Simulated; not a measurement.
**Charge state −2 of V_Al in AlN (F-43m)**

One charge state (−2) of a vacancy in AlN (F-43m), run in a cell of 54 host atoms with 1 Al taken out.

Main program and level: unnamed code; plane-wave PAW DFT, r2SCAN; relaxation and single points of a defect supercell at fixed charge in a uniform background.

## 1. The structure

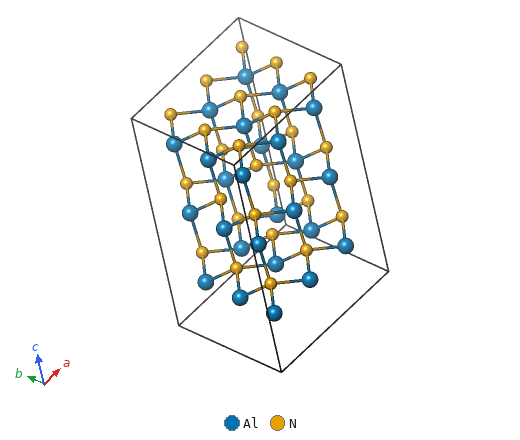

The starting structure, seen slightly off an axis (aluminium blue, nitrogen orange).

The cell holds 53 atoms: 26 Al and 27 N. Cell: a = 9.269 Å, b = 9.269 Å, c = 9.269 Å, α = 60.0°, β = 60.0°, γ = 60.0°. It derives from AlN (space group F-43m). Nearest the centre at fractional (0.333, 0.667, 0.667): N34 at 1.89 Å, N30 at 1.89 Å, N18 at 1.89 Å, N35 at 1.89 Å, Al23 at 3.09 Å, Al31 at 3.09 Å, Al5 at 3.09 Å, Al13 at 3.09 Å. The cell carries charge −2.

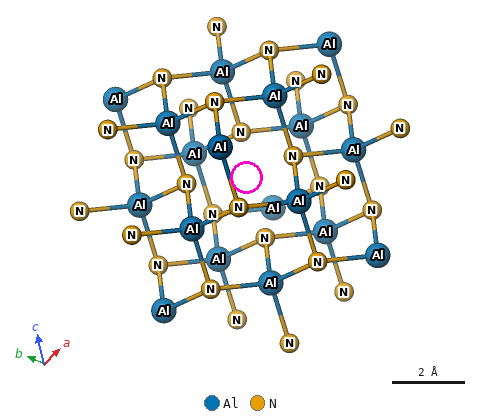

The atoms within 5 Å of the centre. A ring marks the centre wherever it is empty.

Coordinates:

```xyz
53
Lattice="0.0000 6.5542 6.5542 6.5542 0.0000 6.5542 6.5542 6.5542 0.0000" Properties=species:S:1:pos:R:3 pbc="T T T"
Al    0.0000    0.0000    0.0000
N     1.0924    1.0924    1.0924
Al    2.1847    2.1847    0.0000
N     3.2771    3.2771    1.0924
Al    4.3695    4.3695    0.0000
N     5.4618    5.4618    1.0924
Al    2.1847    0.0000    2.1847
N     3.2771    1.0924    3.2771
Al    4.3695    2.1847    2.1847
N     5.4618    3.2771    3.2771
Al    6.5542    4.3695    2.1847
N     7.6466    5.4618    3.2771
Al    4.3695    0.0000    4.3695
N     5.4618    1.0924    5.4618
Al    6.5542    2.1847    4.3695
N     7.6466    3.2771    5.4618
Al    8.7389    4.3695    4.3695
N     9.8313    5.4618    5.4618
Al    0.0000    2.1847    2.1847
N     1.0924    3.2771    3.2771
Al    2.1847    4.3695    2.1847
N     3.2771    5.4618    3.2771
Al    4.3695    6.5542    2.1847
N     5.4618    7.6466    3.2771
Al    2.1847    2.1847    4.3695
N     3.2771    3.2771    5.4618
Al    4.3695    4.3695    4.3695
N     5.4618    5.4618    5.4618
Al    6.5542    6.5542    4.3695
N     7.6466    7.6466    5.4618
Al    4.3695    2.1847    6.5542
N     5.4618    3.2771    7.6466
Al    6.5542    4.3695    6.5542
N     7.6466    5.4618    7.6466
N     9.8313    7.6466    7.6466
Al    0.0000    4.3695    4.3695
N     1.0924    5.4618    5.4618
Al    2.1847    6.5542    4.3695
N     3.2771    7.6466    5.4618
Al    4.3695    8.7389    4.3695
N     5.4618    9.8313    5.4618
Al    2.1847    4.3695    6.5542
N     3.2771    5.4618    7.6466
Al    4.3695    6.5542    6.5542
N     5.4618    7.6466    7.6466
Al    6.5542    8.7389    6.5542
N     7.6466    9.8313    7.6466
Al    4.3695    4.3695    8.7389
N     5.4618    5.4618    9.8313
Al    6.5542    6.5542    8.7389
N     7.6466    7.6466    9.8313
Al    8.7389    8.7389    8.7389
N     9.8313    9.8313    9.8313
```

Known beforehand: the electronic dielectric constant, 4.64, and the static one, 8.51, computed on the host (DFPT, PBEsol, on the r2SCAN cell), and a cell off the functional's own equilibrium shifts the ionic part.

The cell's shortest repeat is 9.3 Å.

The total moment is held at 1 μB.

## 2. Relaxation, r2SCAN

Random displacements of about 0.05 Å break the site symmetry at the start, so that the relaxation can reach a distorted minimum if there is one. Forces are taken at one point at (¼, ¼, ¼). The cell holds 2 electrons more than the neutral one, with a uniform background that keeps it neutral on the whole. The electron count is odd, so at least one spin is unpaired; this run locks the moment at 1 μB.

The input, qm2_M1.relax/input.yaml:

```yaml
crystal:
  lattice:
    - [0.0, 6.55418986, 6.55418986]
    - [6.55418986, 0.0, 6.55418986]
    - [6.55418986, 6.55418986, 0.0]
  atoms:
    - { symbol: Al, position: [0.0, 0.0, 0.0] }
    - { symbol: "N", position: [0.08333333, 0.08333333, 0.08333333] }
    - { symbol: Al, position: [0.0, 0.0, 0.33333333] }
    - { symbol: "N", position: [0.08333333, 0.08333333, 0.41666667] }
    - { symbol: Al, position: [0.0, 0.0, 0.66666667] }
    - { symbol: "N", position: [0.08333333, 0.08333333, 0.75] }
    - { symbol: Al, position: [0.0, 0.33333333, 0.0] }
    - { symbol: "N", position: [0.08333333, 0.41666667, 0.08333333] }
    - { symbol: Al, position: [0.0, 0.33333333, 0.33333333] }
    - { symbol: "N", position: [0.08333333, 0.41666667, 0.41666667] }
    - { symbol: Al, position: [0.0, 0.33333333, 0.66666667] }
    - { symbol: "N", position: [0.08333333, 0.41666667, 0.75] }
    - { symbol: Al, position: [0.0, 0.66666667, 0.0] }
    - { symbol: "N", position: [0.08333333, 0.75, 0.08333333] }
    - { symbol: Al, position: [0.0, 0.66666667, 0.33333333] }
    - { symbol: "N", position: [0.08333333, 0.75, 0.41666667] }
    - { symbol: Al, position: [0.0, 0.66666667, 0.66666667] }
    - { symbol: "N", position: [0.08333333, 0.75, 0.75] }
    - { symbol: Al, position: [0.33333333, 0.0, 0.0] }
    - { symbol: "N", position: [0.41666667, 0.08333333, 0.08333333] }
    - { symbol: Al, position: [0.33333333, 0.0, 0.33333333] }
    - { symbol: "N", position: [0.41666667, 0.08333333, 0.41666667] }
    - { symbol: Al, position: [0.33333333, 0.0, 0.66666667] }
    - { symbol: "N", position: [0.41666667, 0.08333333, 0.75] }
    - { symbol: Al, position: [0.33333333, 0.33333333, 0.0] }
    - { symbol: "N", position: [0.41666667, 0.41666667, 0.08333333] }
    - { symbol: Al, position: [0.33333333, 0.33333333, 0.33333333] }
    - { symbol: "N", position: [0.41666667, 0.41666667, 0.41666667] }
    - { symbol: Al, position: [0.33333333, 0.33333333, 0.66666667] }
    - { symbol: "N", position: [0.41666667, 0.41666667, 0.75] }
    - { symbol: Al, position: [0.33333333, 0.66666667, 0.0] }
    - { symbol: "N", position: [0.41666667, 0.75, 0.08333333] }
    - { symbol: Al, position: [0.33333333, 0.66666667, 0.33333333] }
    - { symbol: "N", position: [0.41666667, 0.75, 0.41666667] }
    - { symbol: "N", position: [0.41666667, 0.75, 0.75] }
    - { symbol: Al, position: [0.66666667, 0.0, 0.0] }
    - { symbol: "N", position: [0.75, 0.08333333, 0.08333333] }
    - { symbol: Al, position: [0.66666667, 0.0, 0.33333333] }
    - { symbol: "N", position: [0.75, 0.08333333, 0.41666667] }
    - { symbol: Al, position: [0.66666667, 0.0, 0.66666667] }
    - { symbol: "N", position: [0.75, 0.08333333, 0.75] }
    - { symbol: Al, position: [0.66666667, 0.33333333, 0.0] }
    - { symbol: "N", position: [0.75, 0.41666667, 0.08333333] }
    - { symbol: Al, position: [0.66666667, 0.33333333, 0.33333333] }
    - { symbol: "N", position: [0.75, 0.41666667, 0.41666667] }
    - { symbol: Al, position: [0.66666667, 0.33333333, 0.66666667] }
    - { symbol: "N", position: [0.75, 0.41666667, 0.75] }
    - { symbol: Al, position: [0.66666667, 0.66666667, 0.0] }
    - { symbol: "N", position: [0.75, 0.75, 0.08333333] }
    - { symbol: Al, position: [0.66666667, 0.66666667, 0.33333333] }
    - { symbol: "N", position: [0.75, 0.75, 0.41666667] }
    - { symbol: Al, position: [0.66666667, 0.66666667, 0.66666667] }
    - { symbol: "N", position: [0.75, 0.75, 0.75] }
  host:
    repeats: [3, 3, 3]
    atoms:
      - { symbol: Al, position: [0.0, 0.0, 0.0] }
      - { symbol: "N", position: [0.25, 0.25, 0.25] }
total_charge: -2
basis:
  ecutwfc: 500
  xc_grid: 2
hamiltonian:
  xc: r2scan
  pseudopotentials: { kind: paw, paw: { folder: soft_1 } }
kpoints:
  mp_grid: { grid: [1, 1, 1], shift: [0.25, 0.25, 0.25] }
magnetization:
  spin_polarized: true
  initial_magnetization: 1
  spin_locking: { lock_magnetization: hard }
scf:
  occupations: { method: fixed }
  max_iter: 100
output:
  forces: true
  charged_corrections:
    epsilon: 4.64
    static_epsilon: 8.51
    defect_position: [0.333333, 0.666667, 0.666667]
relax:
  f_tol: 0.02
  max_steps: 80
  random_displacement: { amplitude: 0.05, seed: 6627 }
checkpoint:
  write: "../qm2_M1.relax.run"
  compress: false
  write_wavefunctions: true
  write_every: 100000
```

The run is started by

```sh
$ dft run input.yaml --threads 4 --pin off --max-ram 7536MiB --backend cpu --events-out ev --progress --plain --runs-dir out
```

Numbers of over 12 decimals in the logs are rounded to 6 here.

The log of the run:

```text
[... repeated set-up lines and file paths are left out, and long positions are rounded to six places ...]
Warning: This run holds its total moment fixed (magnetization.spin_locking.lock_magnetization: hard) and mixes its density by anderson or broyden (scf.mixing.algorithm, typed or taken by auto). [...]
Engine: dft, aarch64-unknown-linux-gnu
Pseudopotentials: kind: paw
Pseudopotential: Al, paw, valence charge 3, recommended cutoff 500 eV (meta_gga), soft_1/Al.paw
Pseudopotential: N, paw, valence charge 5, recommended cutoff 500 eV (meta_gga), soft_1/N.paw
Functional definition: r2SCAN
  parameter k0 = 0.174
  parameter k1 = 0.065
  parameter a1 = 4.9479
  exchange = r2scan_x(k0 = k0, k1 = k1, a1 = a1)
  correlation = r2scan_c
Crystal: 53 atoms, lattice volume = 563.102 Å³
Basis set: ecut = 500 eV, 14331 PW (Γ), exchange–correlation on 144×144×144 points (8 copies of the dense FFT grid, shifted against one another)
Bands: 161, of which v1, the nominal top of the filled ones, is band 108 counted from 1 (107 counted from 0)
Symmetry: 1 space group operations
k-points: 1
Non-local potential: Al, projectors of the file, l = 0: 2, l = 1: 2, l = 2: 1
Non-local potential: N, projectors of the file, l = 0: 2, l = 1: 2, l = 2: 1
PAW form: soft (Blöchl's): semilocal exchange-correlation on the pseudo side does not see the compensation charge
PAW frozen core: Al, regenerated for the run's functional (the file was generated under x = pbe(κ = 0.804, μ = 0.219515), c = pbe(β = 0.066725))
PAW frozen core: N, regenerated for the run's functional (the file was generated under x = pbe(κ = 0.804, μ = 0.219515), c = pbe(β = 0.066725))
PAW one-centre angular grid: Al, 302 points (default); XC on 160 Gauss nodes
PAW one-centre angular grid: N, 302 points (default); XC on 160 Gauss nodes
Initial density: superposition of atomic densities (chi_scale 0.1, normalization cell, long waves kept (reshape's long-wave potential 0.13 eV rms))
Starting moments: Σ|m| = 1 μB on 53 of 53 sites
Initial wavefunctions: pseudopotential atomic-orbital guess
Functional: x = r2scan, c = r2scan; τ floored in thin density (d = 2e-4 eV/Å³)
SCF iter   1: F=—  HF=-24518.927730 eV  |F-HF|=—  |Δ(HF+E_count)|=         —  Δρ=6.28e-2 (↑6.27e-2 ↓6.28e-2)  dr2=1.09e2  dr2_τ=3.39e0  dr2_m=3.04e-1  M=1.000 μB ∫|m|=1.016 μB  β_m=1.20  ethr=3.10e-3  ⟨swp⟩=5.0  Hψ=1060  notcnv=0  defer=98
preconditioner: auto → Resta (q_TF=auto, 2.324 Å⁻¹)  ε∞=3.3  [insulator: Δε(μ)=0.084 eV  Ē_g=14.978 eV  n_scr=112 (ndim 8)  ℏωp=22.9 eV  f_vac=0.000  ε∞_Penn≈3.3]
spin=Collinear: Resta preconditioning applied to the charge; magnetization (m = ρ↑ − ρ↓) channel mixes plain (no charge-response kernel on spin).
SCF iter   2: F=—  HF=-24499.182262 eV  |F-HF|=—  |Δ(HF+E_count)|=    1.97e1  Δρ=3.37e-2 (↑3.35e-2 ↓3.37e-2)  dr2=3.08e1  dr2_τ=2.42e-1  dr2_m=1.96e-2  M=1.000 μB ∫|m|=1.133 μB  β_m=1.20  ethr=3.10e-3  ⟨swp⟩=3.0  Hψ=565  notcnv=0  defer=101  κ⁻¹=1.0e0(r=1)
SCF iter   3: F=—  HF=-24496.296710 eV  |F-HF|=—  |Δ(HF+E_count)|=    2.89e0  Δρ=1.77e-2 (↑1.76e-2 ↓1.77e-2)  dr2=4.50e0  dr2_τ=4.66e-2  dr2_m=1.04e-2  M=1.000 μB ∫|m|=1.171 μB  β_m=1.20  ethr=3.10e-3  ⟨swp⟩=2.5  Hψ=561  notcnv=0  defer=101  κ⁻¹=6.6e-2(r=2)
SCF iter   4: F=—  HF=-24496.766047 eV  |F-HF|=—  |Δ(HF+E_count)|=   4.69e-1  Δρ=1.61e-2 (↑1.15e-2 ↓1.61e-2)  dr2=2.57e0  dr2_τ=4.44e-2  dr2_m=1.87e-1  M=1.000 μB ∫|m|=1.235 μB  β_m=1.20  ethr=2.09e-3  ⟨swp⟩=2.0  Hψ=236  notcnv=0  defer=102  κ⁻¹=4.0e-2(r=3)
SCF iter   5: F=—  HF=-24497.028024 eV  |F-HF|=—  |Δ(HF+E_count)|=   2.62e-1  Δρ=1.70e-2 (↑9.29e-3 ↓1.70e-2)  dr2=3.28e0  dr2_τ=3.55e-2  dr2_m=2.23e-1  M=1.000 μB ∫|m|=1.293 μB  β_m=1.20  ethr=1.19e-3  ⟨swp⟩=2.0  Hψ=449  notcnv=0  defer=100  κ⁻¹=2.9e-3(r=4)
SCF iter   6: F=—  HF=-24496.962838 eV  |F-HF|=—  |Δ(HF+E_count)|=   6.52e-2  Δρ=1.40e-2 (↑9.12e-3 ↓1.40e-2)  dr2=2.32e0  dr2_τ=2.42e-2  dr2_m=1.19e-1  M=1.000 μB ∫|m|=1.254 μB  β_m=1.20  ethr=1.19e-3  ⟨swp⟩=2.0  Hψ=296  notcnv=0  defer=99  κ⁻¹=2.7e-3(r=5)
SCF iter   7: F=—  HF=-24496.930627 eV  |F-HF|=—  |Δ(HF+E_count)|=   3.22e-2  Δρ=1.02e-2 (↑7.38e-3 ↓1.02e-2)  dr2=1.29e0  dr2_τ=1.28e-2  dr2_m=5.06e-2  M=1.000 μB ∫|m|=1.241 μB  β_m=1.20  ethr=1.08e-3  ⟨swp⟩=2.0  Hψ=453  notcnv=0  defer=103  κ⁻¹=5.5e-4(r=6)
SCF iter   8: F=—  HF=-24496.865931 eV  |F-HF|=—  |Δ(HF+E_count)|=   6.47e-2  Δρ=1.03e-2 (↑5.13e-3 ↓1.03e-2)  dr2=8.98e-1  dr2_τ=2.27e-2  dr2_m=1.36e-1  M=1.000 μB ∫|m|=1.233 μB  β_m=1.20  ethr=5.99e-4  ⟨swp⟩=2.0  Hψ=454  notcnv=0  defer=102  κ⁻¹=4.2e-4(r=7)
SCF iter   9: F=—  HF=-24496.986916 eV  |F-HF|=—  |Δ(HF+E_count)|=   1.21e-1  Δρ=1.05e-2 (↑1.74e-3 ↓1.05e-2)  dr2=9.80e-1  dr2_τ=1.58e-2  dr2_m=1.46e-1  M=1.000 μB ∫|m|=1.211 μB  β_m=1.20  ethr=4.18e-4  ⟨swp⟩=2.0  Hψ=454  notcnv=0  defer=103  κ⁻¹=3.4e-4(r=8)
SCF iter  10: F=—  HF=-24497.012999 eV  |F-HF|=—  |Δ(HF+E_count)|=   2.61e-2  Δρ=1.10e-2 (↑1.15e-3 ↓1.10e-2)  dr2=1.16e0  dr2_τ=1.67e-2  dr2_m=1.52e-1  M=1.000 μB ∫|m|=1.229 μB  β_m=1.20  ethr=4.18e-4  ⟨swp⟩=2.0  Hψ=368  notcnv=0  defer=101  κ⁻¹=3.7e-4(r=8)
[...]
relax step  12: F+E_penalty+E_count = -24500.14963532 eV  Δ(F+E_penalty+E_count) = -3.172e-4 eV  max|allowed force component| = 5.122e-3 eV/Å  Δτ_max = 0.0046 Å  (11 SCF iters, accepted)
NSCF: frozen V_eff on 1 k-points
the band table was solved once a step of the walk had ended and its energy, with any forces and stress, was formed, with the checks that follow a solve (1925 applications of the Hamiltonian). They found nothing against the state; [...]
iter 1 solved again at ethr=1.00e-12 eV; its pass at ethr=3.10e-3 eV (dr2=2.00e-9 eV) is discarded
SCF iter   1: F=—  HF=-24500.149635 eV  |F-HF|=—  |Δ(HF+E_count)|=         —  Δρ=4.19e-7 (↑3.67e-7 ↓4.19e-7)  dr2=1.98e-9  dr2_τ=3.09e-11  dr2_m=7.54e-11  M=1.000 μB ∫|m|=1.180 μB  β_m=1.20  ethr=1.00e-12  ⟨swp⟩=3.0  Hψ=1185  notcnv=0
SCF iter   2: F=-24500.149635 eV  HF=-24500.149635 eV  |F-HF|=6.91e-10  |Δ(HF+E_count)|=  7.20e-10  Δρ=2.85e-7 (↑2.67e-7 ↓2.85e-7)  dr2=1.16e-9  dr2_τ=1.24e-11  dr2_m=8.06e-12  M=1.000 μB ∫|m|=1.180 μB  ethr=1.00e-12  ⟨swp⟩=2.0  Hψ=534  notcnv=0
SCF 13 converged in 2 iterations: F = -24500.149635 eV  dr2 = 1.16e-9
NSCF: frozen V_eff on 1 k-points
the band table was solved once a step of the walk had ended and its energy, with any forces and stress, was formed, with the checks that follow a solve (1295 applications of the Hamiltonian). They found nothing against the state; [...]
SCF converged after 2 iterations
Stability not checked: this state was not tested for a lower state beside it, because the mixer in use, unlike msr1, does not test its closes by its own steps (another_mixer; see scf.mixing.algorithm and scf.lower_state_search)
Magnetization: 1.0000 μB (108.0000 up, 107.0000 down)
Absolute magnetization: 1.1830 μB (∫|ρ↑−ρ↓|, with the PAW one-centre terms)
Spin contamination: 0.0078 ħ² per cell (⟨S²⟩ above its minimum at these occupations)
Per-site moments (μB) at R_I (Å): [(2.0316260264058924e-5, 0.778667), (6.754702854732696e-5, 0.781565), (1.6020637482425404e-5, 0.778543), [... 50 left out ...]
Free energy (F): -24500.149635 eV
Harris-Foulkes:  -24500.149635 eV  (|F-HF|=6.91e-10)
Internal energy: -24500.149635 eV  (E = F + TS)
E sigma→0 (E₀):  -24500.149635 eV
Fermi energy:    8.095967 (↑ 7.820095, ↓ 8.095967) eV
--- Per-component energies (eV) ---
  E_band       = 251.573419
  E_kinetic    = 4265.235525
  E_local      = -5858.826851  (includes V_loc(G=0)·N_el)
  E_nonlocal   = 1174.092062
  E_hartree    = 2168.946028
  E_xc         = -2579.547477
  E_vxc        = -3171.829534  (∫ρ·V_xc dr)
  E_paw        = -15863.086980  (= ΣΔE_a)
  E_vpaw       = -664.785112  (= ΣTr[D̂ρ^β])
  E_aug_tail   = -0.000159  (compensation charges beyond the density's cutoff)
  E_vtau       = 169.795372  (kinetic-family band-sum trace: ∫τ·v_τ [+ j·A + Jᵃ·Aᵃ] dr)
  E_ewald      = -7804.600724
  E_core_change = -2.361060  (= ΣΔE_core)
  E_smearing   = -0.000000  (= −TS)
  E_closure    = 0.000000  (closes the sum)
  E_deformation_potential = -33.511215  (in the stress; not in F)
  Σ components = -24500.149635   (vs F -24500.149635, Δ=0.00e0)
--- Forces (eV/Å), atoms counted from 1 ---
  atom   1  Al    -0.00095299     0.00087009     0.00105602
  atom   2  N     -0.00064234     0.00061223     0.00098289
  [... 2 atoms left out ...]
  atom   5  Al    -0.00157470     0.00242403    -0.00370708
  [... 7 atoms left out ...]
  atom  13  Al    -0.00119376    -0.00325391     0.00224045
  [... 4 atoms left out ...]
  atom  18  N      0.00083350    -0.00061037    -0.00003161
  [... 4 atoms left out ...]
  atom  23  Al     0.00218221    -0.00427400    -0.00017116
  [... 1 atom left out ...]
  atom  25  Al     0.00366817     0.00254707    -0.00140381
  [... 4 atoms left out ...]
  atom  30  N     -0.00254693    -0.00118024    -0.00122808
  atom  31  Al     0.00168978    -0.00050286    -0.00465271
  [... 2 atoms left out ...]
  atom  34  N     -0.00185447    -0.00074371     0.00127552
  atom  35  N      0.00090352     0.00369320     0.00287218
  [... 16 atoms left out ...]
  atom  52  Al    -0.00046886     0.00043457     0.00069717
  [... 1 atom left out ...]
  max |Σ_I F_I| component: 1.65e-2 eV/Å
--- Charged-cell corrections in eV (Makov–Payne, q = -2.000 e, ε = 8.510) ---
  F (periodic)     = -24500.149635  (uncorrected; the corrections below are reported, never added to it)
  E_corr1          = +1.183667  (monopole, q²α_M/2εL)
  F Makov-Payne    = -24498.965968  (F + E_corr1; no measured alignment; for a localised charge, not one spread in a band: unchecked)
  no potential alignment in this run, which stands beside a crystal: run the host's input off dft write-host-input, and read the two finished runs by dft place-levels (neither reads a slab, a wire or a sheet, whose cell leaves a vacuum)
--- Band table (eV) ---
  k-point 0 ↑: bands = ["-9.3561", "-8.6388", "-8.2886", "-8.2343", [... 153 left out ...] "17.6585", "17.6942", "18.1975", "18.5186"]
  k-point 0 ↓: bands = ["-9.3259", "-8.5963", "-8.2250", "-8.2201", [... 153 left out ...] "17.6927", "17.7292", "18.2073", "18.5197"]
--- Relaxed structure (12 steps of the walk, 11 accepted, 0 SCFs on fresh bases) ---
  F+E_penalty+E_count = -24500.14963532 eV   max|allowed force component| = 5.122e-3 eV/Å
  atoms:
    - { symbol: Al, position: [0.001527, -0.000739, -0.001846] }
    - { symbol: N, position: [0.084183, 0.083598, 0.082481] }
    [... 2 atoms left out ...]
    - { symbol: Al, position: [0.002118, 0.002787, 0.663531] }
    [... 7 atoms left out ...]
    - { symbol: Al, position: [0.002123, 0.664642, 0.001654] }
    [... 4 atoms left out ...]
    - { symbol: N, position: [0.051722, 0.760829, 0.759700] }
    [... 4 atoms left out ...]
    - { symbol: Al, position: [0.336924, -0.006382, 0.667268] }
    [... 1 atom left out ...]
    - { symbol: Al, position: [0.336406, 0.334787, -0.006052] }
    [... 4 atoms left out ...]
    - { symbol: N, position: [0.423581, 0.394082, 0.757491] }
    - { symbol: Al, position: [0.336929, 0.668420, -0.007548] }
    [... 2 atoms left out ...]
    - { symbol: N, position: [0.423582, 0.758630, 0.392958] }
    - { symbol: N, position: [0.423744, 0.758227, 0.757059] }
    [... 16 atoms left out ...]
    - { symbol: Al, position: [0.659141, 0.668889, 0.667724] }
    [... 1 atom left out ...]
```

It took 5.3 min on 4 threads of Arm Neoverse V2, shared host; peak memory 1.8 GiB; 21 min of CPU time.

[end of part 1 of 2]

[Logs are printed without paths, hosts, clocks, repeated set-up lines and the standing remarks that a program may print on its own settings, such as how far it seeks lower states.]

[Hosts, paths, dates, database ids (printed as entryN), source tags and the programs' standing remarks are cut or masked in the printed files.]

[A defect's name tells the site on which it was built; relaxed atoms can leave that site.]

[For some hosts the program warned that the k-mesh of the response run may be too coarse for force constants and the static dielectric constant; such warnings are not shown here.]
